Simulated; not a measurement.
## Cr$_{2}$C: 5 runs along one coordinate

System: Cr$_{2}$C (P-3m1, 3 atoms in the cell).
Method: Kohn-Sham DFT of a periodic cell, PBEsol, built-in PAW, spin-polarised.

The 5 runs differ only in the geometry, by an even scaling of the cell at fixed fractional positions. The structure derives from a Materials Project entry.

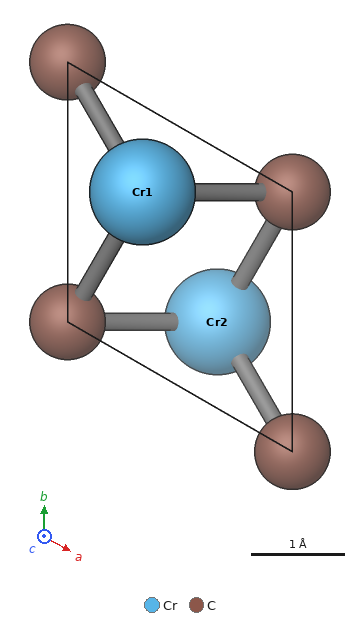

Figure 1. The structure of run 3 (ball-and-stick view of the cell of the calculation, along the c axis; atoms are numbered from 1 in the order of the input).

## Input of run 3
```yaml
crystal:
  lattice:
    - [2.815536182, 0.0, 0.0]
    - [-1.407768091, 2.4383258589, 0.0]
    - [0.0, 0.0, 4.23091597]
  atoms:
    - { symbol: Cr, position: [0.3333333333, 0.6666666667, 0.7532927], spin: 3.0 }
    - { symbol: Cr, position: [0.6666666667, 0.3333333333, 0.2467073], spin: 3.0 }
    - { symbol: C, position: [0.0, 0.0, 0.5] }
hamiltonian:
  xc: pbesol
  pseudopotentials: { kind: paw }
magnetization:
  spin_polarized: true
kpoints:
  mp_grid: { grid: [11, 11, 6] }
scf:
  occupations: { method: fermi_dirac, width: 0.05 }
output:
  forces: true
  stress: true
  eigenvalues: true
```

Command:
```bash
dft run input.yaml --threads 2 --pin off --max-ram 5632MiB --backend cpu --events-out ev --progress --plain --runs-dir out
```

Lattice vectors (Å) and fractional positions of run 3:
```
   2.815536    0.000000    0.000000
  -1.407768    2.438326    0.000000
   0.000000    0.000000    4.230916
Cr  0.333333  0.666667  0.753293
Cr  0.666667  0.333333  0.246707
C   0.000000  0.000000  0.500000
```

Run 4 differs from it as follows:
```diff
-    - [2.815536182, 0.0, 0.0]
-    - [-1.407768091, 2.4383258589, 0.0]
-    - [0.0, 0.0, 4.23091597]
+    - [2.8341826604, 0.0, 0.0]
+    - [-1.4170913302, 2.4544741829, 0.0]
+    - [0.0, 0.0, 4.2589360976]
```

## Results, with one run withheld

```csv
run,volume per atom (Å³),"free energy per atom, from the lowest run given (meV)",pressure (GPa)
1,9.101,19.03,15.35
2,9.488,0.00,0.92
3,9.682,2.68,−5.22
4,9.876,?,?
5,10.069,28.43,−15.72
```

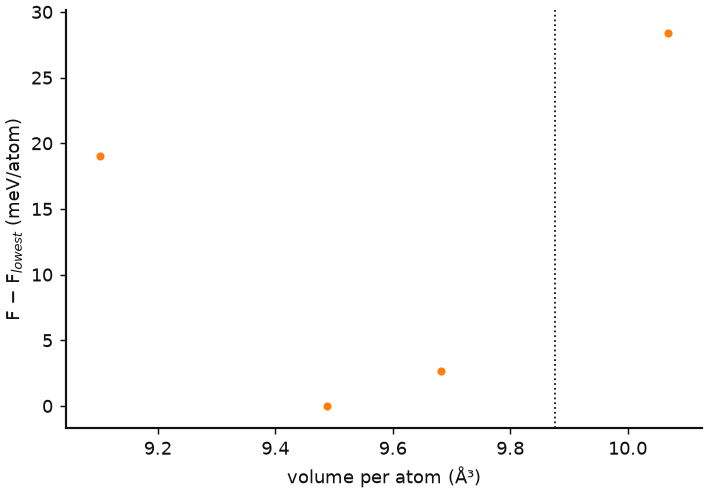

Figure 2. Free energy per atom of the runs given; the dotted line marks run 4.

Estimate the energy of run 4 from the others.

A quadratic polynomial in V^(−2/3) (the Birch–Murnaghan form), fitted to the 4 runs given, misses them by at most 0.02 meV per atom. With x = V^(−2/3) − 0.22178 Å⁻², it reads F = 0.27418 − 758.08 x + 4.2173e+05 x² (meV per atom). At run 4 it gives 12.39 meV per atom, and the run itself gives 12.39. The slope of the fit gives a pressure −dF/dV of −10.77 GPa there, and the run prints −10.75 GPa. The fit has its minimum at 9.517 Å³ per atom, where V d²F/dV² gives 313 GPa. Cell shape and fractional positions are held, so this is the stiffness under even scaling; the relaxed bulk modulus wasn't computed.

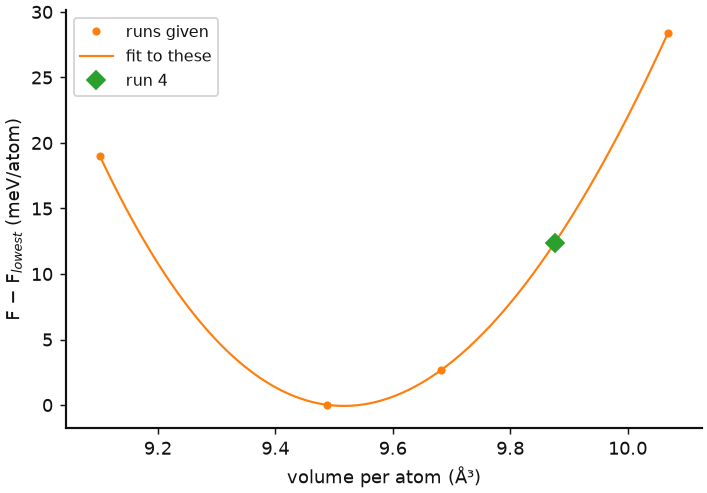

Figure 3. The fit and the withheld run.

## Output, shortened to warnings, some set-up lines, iterations and results (run 4)
```
WARN: the starting moments were not kept: the SCF closed with an absolute magnetisation of 5.0e-6 μB, where they sum to 6 μB in size (2 sites). That is at most 0.1 of that sum. Measured as dr2_m measures the in/out step, that magnetisation stands 5.0e-12 eV from none, at or under the dr2_threshold of 1.0e-7 eV: it is no larger than a step whose dr2_m would equal this threshold. The system may …
Basis set: ecut = 420 eV, 579 PW (Γ), exchange–correlation on 40×40×60 points (8 copies of the dense FFT grid, shifted against one another)
Symmetry: 12 space group operations
k-points: 84 of 726
Initial density: superposition of atomic densities (chi_scale 0.1, normalization cell, long waves kept (reshape's long-wave potential 0.02 eV rms))
[...]
SCF iter   1: F=—  HF=-6953.200057 eV  |F-HF|=—  |Δ(HF+E_count)|=         —  Δρ=2.98e-1 (↑2.98e-1 ↓1.17e-1)  dr2=1.94e1  dr2_m=9.67e0  M=0.608 μB ∫|m|=0.692 μB  β_m=0.30  …
SCF iter   2: F=—  HF=-6947.616395 eV  |F-HF|=—  |Δ(HF+E_count)|=    5.58e0  Δρ=1.80e-1 (↑1.80e-1 ↓9.59e-2)  dr2=4.95e0  dr2_m=4.67e0  M=0.602 μB ∫|m|=0.685 μB  β_m=0.52  …
SCF iter   3: F=—  HF=-6945.415012 eV  |F-HF|=—  |Δ(HF+E_count)|=    2.20e0  Δρ=5.84e-2 (↑5.84e-2 ↓3.54e-2)  dr2=3.08e-1  dr2_m=5.66e-1  M=0.205 μB ∫|m|=0.271 μB  β_m=0.61  …
SCF iter   4: F=—  HF=-6945.387393 eV  |F-HF|=—  |Δ(HF+E_count)|=   2.76e-2  Δρ=6.91e-3 (↑6.68e-3 ↓6.91e-3)  dr2=7.25e-2  dr2_m=1.12e-3  M=0.007 μB ∫|m|=0.042 μB  β_m=0.57  …
SCF iter   5: F=—  HF=-6945.388302 eV  |F-HF|=—  |Δ(HF+E_count)|=   9.09e-4  Δρ=4.97e-3 (↑3.78e-3 ↓4.97e-3)  dr2=2.76e-2  dr2_m=5.89e-4  M=0.004 μB ∫|m|=0.028 μB  β_m=0.65  …
SCF iter   6: F=—  HF=-6945.399903 eV  |F-HF|=—  |Δ(HF+E_count)|=   1.16e-2  Δρ=1.97e-3 (↑1.97e-3 ↓8.79e-4)  dr2=2.48e-3  dr2_m=1.06e-4  M=0.003 μB ∫|m|=0.008 μB  β_m=0.64  …
SCF iter   7: F=—  HF=-6945.399071 eV  |F-HF|=—  |Δ(HF+E_count)|=   8.32e-4  Δρ=6.19e-4 (↑6.19e-4 ↓2.86e-4)  dr2=5.37e-5  dr2_m=5.01e-5  M=0.002 μB ∫|m|=0.005 μB  β_m=0.65  …
SCF iter   8: F=—  HF=-6945.399060 eV  |F-HF|=—  |Δ(HF+E_count)|=   1.05e-5  Δρ=1.54e-4 (↑1.54e-4 ↓5.35e-5)  dr2=3.04e-6  dr2_m=2.71e-6  M=0.000 μB ∫|m|=0.002 μB  β_m=0.82  …
SCF iter   9: F=—  HF=-6945.399063 eV  |F-HF|=—  |Δ(HF+E_count)|=   2.44e-6  Δρ=3.15e-5 (↑2.17e-5 ↓3.15e-5)  dr2=3.82e-8  dr2_m=1.90e-7  M=0.000 μB ∫|m|=0.001 μB  β_m=0.91  …
SCF iter  10: F=—  HF=-6945.399063 eV  |F-HF|=—  |Δ(HF+E_count)|=   1.22e-7  Δρ=1.36e-5 (↑1.36e-5 ↓1.01e-5)  dr2=1.57e-7  dr2_m=1.21e-9  M=0.000 μB ∫|m|=0.000 μB  β_m=0.74  …
SCF iter  11: F=—  HF=-6945.399063 eV  |F-HF|=—  |Δ(HF+E_count)|=   1.36e-8  Δρ=1.48e-6 (↑1.48e-6 ↓9.14e-7)  dr2=6.00e-10  dr2_m=2.73e-10  M=0.000 μB ∫|m|=0.000 μB  β_m=0.83  …
SCF iter  12: F=-6945.399063 eV  HF=-6945.399063 eV  |F-HF|=3.17e-10  |Δ(HF+E_count)|=   1.10e-9  Δρ=6.39e-7 (↑6.39e-7 ↓5.30e-7)  dr2=3.69e-10  dr2_m=1.37e-11  M=0.000 μB …
SCF 1 converged in 12 iterations: F = -6945.399063 eV  dr2 = 3.69e-10
WARN: the starting moments were not kept: the SCF closed with an absolute magnetisation of 5.0e-6 μB, where they sum to 6 μB in size (2 sites). That is at most 0.1 of that sum. Measured as dr2_m measures the in/out step, that magnetisation stands 5.0e-12 eV from none, at or under the dr2_threshold …
SCF converged after 12 iterations
Magnetization: 0.0000 μB (16.0000 up, 16.0000 down)
Absolute magnetization: 0.0000 μB (∫|ρ↑−ρ↓|, with the PAW one-centre terms)
Spin contamination: 0.0000 ħ² per cell (⟨S²⟩ above its minimum at these occupations)
Per-site moments (μB) at R_I (Å): [(8.076462696777553e-7, 0.8084629614046484), (8.07646269828997e-7, 0.8084629614046484), (-1.3358775718412338e-6, 0.8084629614046484)]
Free energy (F): -6945.399063 eV
Harris-Foulkes:  -6945.399063 eV  (|F-HF|=3.17e-10)
Internal energy: -6945.381761 eV  (E = F + TS)
E sigma→0 (E₀):  -6945.390412 eV
Entropy (-TS):   -0.017302 eV (-5.767 meV/atom)
Fermi energy:    17.599432 eV
--- Per-component energies (eV) ---
  E_band       = -311.308334
  E_kinetic    = 776.080360
  E_local      = -2634.739277  (includes V_loc(G=0)·N_el)
  E_nonlocal   = 185.680078
  E_hartree    = 1130.132572
  E_xc         = -326.776512
  E_vxc        = -416.965192  (∫ρ·V_xc dr)
  E_paw        = -2427.871798  (= ΣΔE_a)
[...]
```

Warnings of the run: some starting moments were not kept.
